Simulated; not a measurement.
## Run report: W, single-point calculation

The run: single-point calculation of W (8 atoms in the cell). Method and program: DFT r2SCAN, scalar-relativistic, plane waves, PAW, no spin polarisation.

The structure derives from an entry of the Crystallography Open Database. It belongs to a series of runs on one base structure; here: all atoms moved at random (sigma 0.06 A a component), cell strained at random (sigma 0.03). Figures and captions count atoms from 1; the log counts them from 0 in places.

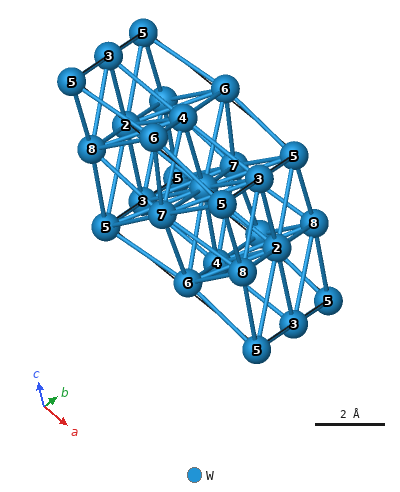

**Figure 1.** The structure (ball-and-stick view of the cell of the calculation, set on other vectors, seen slightly off an axis; atoms are numbered from 1 in the order of the input). An atom can appear more than once, as a periodic image.

**Input file**
```yaml
crystal:
  lattice:
    - [4.2343749514, -4.0698798575, -0.050688664]
    - [4.1693772408, -0.0143090466, 4.0514620779]
    - [-0.0005408405, -4.0197320341, 4.0663119651]
  atoms:
    - { symbol: W, position: [0.5142689356, -0.0065320477, 0.0006004806] }
    - { symbol: W, position: [0.5055234555, 0.0054528447, 0.4877486054] }
    - { symbol: W, position: [0.4928948324, 0.4956037148, 0.0073822331] }
    - { symbol: W, position: [0.493626209, 0.4832815865, 0.510218684] }
    - { symbol: W, position: [-0.0133368521, -0.0097959645, 0.0119247324] }
    - { symbol: W, position: [0.0217720813, 0.0146078393, 0.4932644046] }
    - { symbol: W, position: [-0.0271098256, 0.5137110044, -0.0005961725] }
    - { symbol: W, position: [0.0123611639, 0.5036710227, 0.4894570324] }
basis:
  ecutwfc: 500
kpoints:
  mp_grid: { grid: [10, 10, 10] }
hamiltonian:
  xc: r2scan
scf:
  occupations: { method: gaussian, width: 0.15 }
output:
  forces: true
  stress: true
  eigenvalues: true
```

Launched with:
```bash
dft run input.yaml --threads 2 --pin off --max-ram 5120MiB --backend cpu --events-out ev --progress --plain --runs-dir out
```

**Log**
```
Engine: dft, x86_64-unknown-linux-gnu
Pseudopotentials: kind: paw
Pseudopotential: W, paw, valence charge 14, recommended cutoff 500 eV (meta_gga), W.paw
Functional definition: r2SCAN
  parameter k0 = 0.174
  parameter k1 = 0.065
  parameter a1 = 4.9479
  exchange = r2scan_x(k0 = k0, k1 = k1, a1 = a1)
  correlation = r2scan_c
Crystal: 8 atoms, lattice volume = 138.573 Å³
Basis set: ecut = 500 eV, 3547 PW (Γ), exchange–correlation on 180×180×180 points (64 copies of the dense FFT grid, shifted against one another)
Bands: 68, of which v1, the nominal top of the filled ones, is band 56 counted from 1 (55 counted from 0)
Symmetry: 1 space group operations
Space group: P1 (ITA 1), of the structure as read, at distance tolerance 5.2e-5 Å
k-points: 504 of 1000 (time reversal used)
Non-local potential: W, projectors of the file, l = 0: 3, l = 1: 2, l = 2: 2, l = 3: 1
PAW form: soft (Blöchl's): semilocal exchange-correlation on the pseudo side does not see the compensation charge
PAW frozen core: W, regenerated for the run's functional (the file was generated under x = pbe(κ = 0.804, μ = 0.2195149727645171), c = pbe(β = 0.06672455060314922))
PAW one-centre angular grid: W, 590 points (default); XC on 160 Gauss nodes
Initial density: superposition of atomic densities (neutral atoms: chi_scale 0, normalization atom), corrected by the library's trained network
Initial wavefunctions: pseudopotential atomic-orbital guess
Functional: x = r2scan, c = r2scan; τ floored in thin density (d = 2e-4 eV/Å³)
SCF iter   1: F=—  HF=-83173.127374 eV  |F-HF|=—  |Δ(HF+E_count)|=         —  Δρ=6.98e-3  dr2=3.31e-2  dr2_τ=2.97e-1  ethr=1.77e-3  ⟨swp⟩=4.4  Hψ=126613  notcnv=0
preconditioner: auto → Kerker (q_TF=auto, 2.633 Å⁻¹)  [metal: Δε(μ)=0.000 eV  Ē_g=4.578 eV  σ=0.150 eV  W_gap=0.00  n_scr=52 (ndim 8)  ℏωp=21.9 eV  f_vac=0.000  D(μ)=8.85/eV (n_scr^D=96)]
SCF iter   2: F=—  HF=-83173.207362 eV  |F-HF|=—  |Δ(HF+E_count)|=   8.00e-2  Δρ=4.52e-3  dr2=1.26e-2  dr2_τ=1.20e-3  ethr=2.95e-5  ⟨swp⟩=2.0  Hψ=51875  notcnv=0
SCF iter   3: F=—  HF=-83173.212582 eV  |F-HF|=—  |Δ(HF+E_count)|=   5.22e-3  Δρ=7.07e-4  dr2=1.14e-3  dr2_τ=2.36e-4  ethr=1.13e-5  ⟨swp⟩=2.0  Hψ=45210  notcnv=0
SCF iter   4: F=—  HF=-83173.212624 eV  |F-HF|=—  |Δ(HF+E_count)|=   4.25e-5  Δρ=3.36e-4  dr2=2.15e-4  dr2_τ=3.92e-5  ethr=1.02e-6  ⟨swp⟩=2.0  Hψ=44862  notcnv=0
SCF iter   5: F=—  HF=-83173.212621 eV  |F-HF|=—  |Δ(HF+E_count)|=   2.96e-6  Δρ=1.19e-4  dr2=1.68e-5  dr2_τ=1.75e-6  ethr=1.92e-7  ⟨swp⟩=2.0  Hψ=40940  notcnv=0
SCF iter   6: F=—  HF=-83173.212814 eV  |F-HF|=—  |Δ(HF+E_count)|=   1.92e-4  Δρ=4.69e-5  dr2=4.15e-6  dr2_τ=4.40e-7  ethr=1.50e-8  ⟨swp⟩=2.0  Hψ=44721  notcnv=0
SCF iter   7: F=—  HF=-83173.212814 eV  |F-HF|=—  |Δ(HF+E_count)|=   1.73e-7  Δρ=1.78e-5  dr2=3.77e-7  dr2_τ=6.82e-8  ethr=3.70e-9  ⟨swp⟩=2.0  Hψ=44128  notcnv=0
SCF iter   8: F=-83173.212814 eV  HF=-83173.212814 eV  |F-HF|=3.93e-9  |Δ(HF+E_count)|=   4.20e-8  Δρ=4.67e-6  dr2=2.32e-8  dr2_τ=2.03e-9  ethr=8.93e-11  ⟨swp⟩=9.9  Hψ=121973  notcnv=0
SCF 1 converged in 8 iterations: F = -83173.212814 eV  dr2 = 2.32e-8
  greatest PAW one-centre occupation: 0.999 electrons in one spin orbital (limit 2), on the W atom at site 5 (counted from 0), in its partial waves of l = 0
SCF converged after 8 iterations
Free energy (F): -83173.212814 eV
Harris-Foulkes:  -83173.212814 eV  (|F-HF|=3.93e-9)
Internal energy: -83173.114376 eV  (E = F + TS)
E sigma→0 (E₀):  -83173.163595 eV
Entropy (-TS):   -0.098437 eV (-12.305 meV/atom)
Fermi energy:    19.913039 eV
--- Per-component energies (eV) ---
  E_band       = -995.236852
  E_kinetic    = 3579.202821
  E_local      = -5344.652941  (includes V_loc(G=0)·N_el)
  E_nonlocal   = 10.089494
  E_hartree    = 1890.055089
  E_xc         = -1981.003682
  E_vxc        = -2063.509349  (∫ρ·V_xc dr)
  E_paw        = -68743.461430  (= ΣΔE_a)
  E_vpaw       = -1063.350626  (= ΣTr[D̂ρ^β])
  E_aug_tail   = -0.000381  (compensation charges beyond the density's cutoff)
  E_vtau       = 106.869660  (kinetic-family band-sum trace: ∫τ·v_τ [+ j·A + Jᵃ·Aᵃ] dr)
  E_ewald      = -12578.639755
  E_core_change = -4.703590  (= ΣΔE_core)
  E_smearing   = -0.098437  (= −TS)
  E_closure    = -0.000000  (closes the sum)
  Σ components = -83173.212814   (vs F -83173.212814, Δ=0.00e0)
--- Forces (eV/Å), atoms counted from 1 ---
  atom   1  W     -0.81413315     1.24634707    -0.04967893
  atom   2  W     -0.99415180    -1.33884329     0.20565242
  atom   3  W      1.00005794     1.03513867    -0.40821237
  atom   4  W      0.53942587    -0.58258362     0.59086590
  atom   5  W      1.81277804    -0.57905967    -0.17823006
  atom   6  W     -0.66864467     0.26292881    -0.17191753
  atom   7  W      0.10324445    -0.21526342    -1.08545893
  atom   8  W     -0.97858037     0.17131602     1.09697696
  max |Σ_I F_I| component: 1.94e-5 eV/Å
--- Stress (GPa, compression-positive) ---
      -11.200760      -0.832641      -1.226315
       -0.832641     -20.013029       0.476442
       -1.226315       0.476442     -14.578385
  P = ⅓ Tr σ = -15.2641 GPa (-152.641 kbar)
--- Band table (eV; the first three rows and the last of 504) ---
  k-point 0: bands = ["-55.7739", "-55.6886", "-55.6827", "-55.6661", "-55.6608", "-55.6488", "-55.6470", "-55.6234", "-19.8704", "-19.8681", "-19.8654", "-19.8557", "-19.8068", "-19.7984", "-19.7841", "-19.2635", "-19.2281", "-19.1921", "-19.1696", "-19.1638", "-19.1343", "-19.0125", "-19.0045", "-18.9786", "-18.9522", "-18.9485", "-18.9320", "-18.8987", "-18.8918", "-18.8471", "-18.7933", "-18.7850", "10.6845", "14.2276", "14.2807", "14.2987", "14.3131", "14.4971", "14.5291", "14.5731", "15.4109", "15.4418", "15.4691", "18.7646", "18.8388", "18.9516", "18.9979", "19.0424", "19.3109", "19.3956", "19.4273", "19.4626", "19.5246", "19.5691", "20.0113", "20.2585", "20.2828", "20.3284", "21.8716", "22.2419", "22.4301", "22.8203", "23.2070", "24.4324", "24.4958", "24.5688", "24.6371", "24.6713"]
  k-point 1: bands = ["-55.7716", "-55.6879", "-55.6839", "-55.6664", "-55.6605", "-55.6504", "-55.6464", "-55.6243", "-19.8625", "-19.8548", "-19.8479", "-19.8410", "-19.7951", "-19.7856", "-19.7713", "-19.2709", "-19.2263", "-19.1920", "-19.1752", "-19.1602", "-19.1420", "-19.0206", "-19.0170", "-18.9754", "-18.9625", "-18.9527", "-18.9403", "-18.9091", "-18.8970", "-18.8575", "-18.8093", "-18.7900", "10.7936", "14.2563", "14.3251", "14.3744", "14.4078", "14.5727", "14.6021", "14.6471", "15.4726", "15.5003", "15.5505", "18.7101", "18.7710", "18.9420", "19.0067", "19.0913", "19.2559", "19.3235", "19.3985", "19.4969", "19.5371", "19.5458", "19.9007", "20.0192", "20.1002", "20.2820", "21.6324", "22.0668", "22.1611", "22.4455", "22.9658", "24.3588", "24.4533", "24.4928", "24.5386", "24.5779"]
  k-point 2: bands = ["-55.7651", "-55.6895", "-55.6847", "-55.6671", "-55.6593", "-55.6531", "-55.6460", "-55.6267", "-19.8348", "-19.8235", "-19.8186", "-19.7782", "-19.7618", "-19.7504", "-19.7360", "-19.2896", "-19.2397", "-19.1943", "-19.1775", "-19.1592", "-19.1439", "-19.0607", "-19.0387", "-18.9929", "-18.9722", "-18.9698", "-18.9600", "-18.9417", "-18.9133", "-18.8949", "-18.8348", "-18.7995", "11.1125", "14.1764", "14.5650", "14.6108", "14.6727", "14.7825", "14.8134", "14.8634", "15.6562", "15.6848", "15.7799", "18.3779", "18.5385", "18.6381", "18.8445", "19.1109", "19.2861", "19.3586", "19.4350", "19.4603", "19.5478", "19.6086", "19.6581", "19.7576", "19.8304", "20.0178", "20.9157", "21.3302", "21.4661", "22.0526", "22.6564", "23.8241", "23.9236", "24.0251", "24.0683", "24.2755"]
  k-point 503: bands = ["-55.7332", "-55.7193", "-55.6774", "-55.6680", "-55.6598", "-55.6530", "-55.6444", "-55.6368", "-19.7130", "-19.7099", "-19.7041", "-19.6923", "-19.6626", "-19.6525", "-19.4307", "-19.3663", "-19.2972", "-19.2656", "-19.2481", "-19.2004", "-19.1634", "-19.1531", "-19.1313", "-19.1220", "-19.0616", "-19.0445", "-19.0315", "-18.9996", "-18.9221", "-18.9059", "-18.8575", "-18.8305", "12.8969", "12.9691", "15.4711", "15.4934", "15.5678", "15.5879", "15.6226", "15.6648", "16.7393", "16.8367", "16.8937", "17.0202", "17.0854", "17.1226", "18.0804", "18.3554", "18.5852", "18.6178", "18.7768", "18.8512", "18.9991", "19.2309", "19.4910", "19.5276", "20.1206", "20.1655", "20.9593", "21.1197", "21.1875", "21.3926", "21.4166", "21.6155", "22.4051", "22.5307", "22.5805", "22.7211"]
```

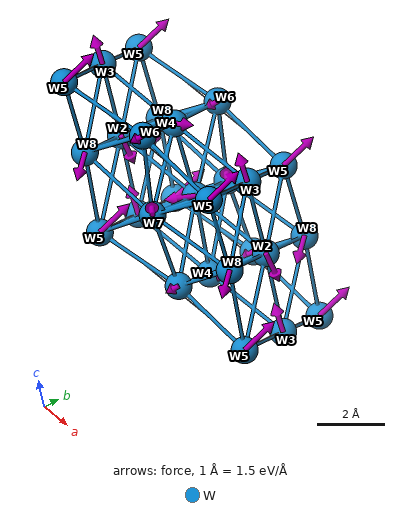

**Figure 2.** Forces on the atoms as pink arrows (ball-and-stick view of the cell of the calculation, set on other vectors, seen slightly off an axis; atoms are numbered from 1 in the order of the input). The largest act on W5 (1.91 eV/Å); W2 (1.68 eV/Å); W3 (1.50 eV/Å); W1 (1.49 eV/Å), among others. The geometry is not a stationary point of this energy.

**Results in brief**

| quantity | value |
| --- | --- |
| outcome | converged |
| space group (tolerance 0.01 Å) | P1 (1) |
| electrons treated | 112 |
| free energy | −83173.2128 eV |
| Fermi energy | 19.913 eV |
| gap on the k-point mesh | none (metallic) |
| pressure | −15.26 GPa |
| largest force (length of the vector) | 1.911 eV/Å |
| hardware | 2 threads of Intel Xeon @ 2.50GHz (Skylake/Cascade Lake), 32 GiB of memory available, shared host |
| wall time | 5.3 min (CPU time 11 min) |
| peak memory | 3.8 GiB |

Spin–orbit coupling is left out, which matters for W. The cell is under a tension of 15.3 GPa at this level, so it is not at its equilibrium volume.
